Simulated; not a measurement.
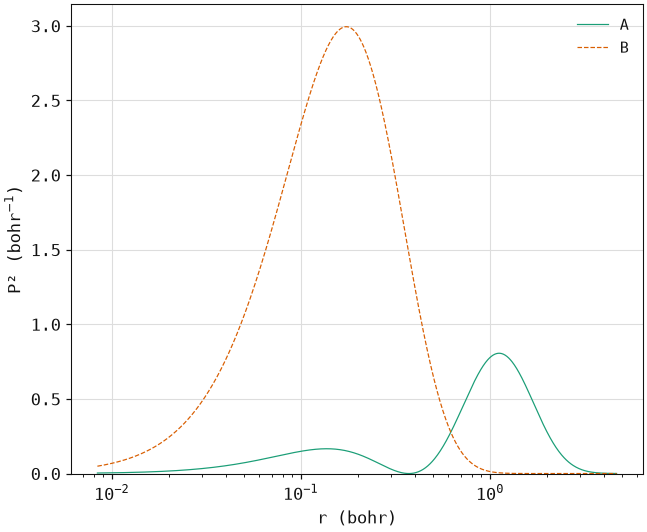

The carbon ion C²⁺; electrons: [He] 2s2. Theory: scalar-relativistic Kohn-Sham, BLYP, spin-polarised, spherical densities, finite nucleus (computed with the in-house radial solver).

The plot shows the radial probability densities P² of 2s and 1s.

Which curve belongs to which orbital?

A is 2s; B is 1s. 1s: outer maximum at 0.174 bohr, ⟨r⟩ = 0.270 bohr, 0 nodes, eigenvalue −309.2 eV; 2s: outer maximum at 1.12 bohr, ⟨r⟩ = 1.36 bohr, 1 node, eigenvalue −40.3 eV.

The run behind this took 0.14 s on one thread of AMD EPYC 7R43. The host was shared, so the time is rough.
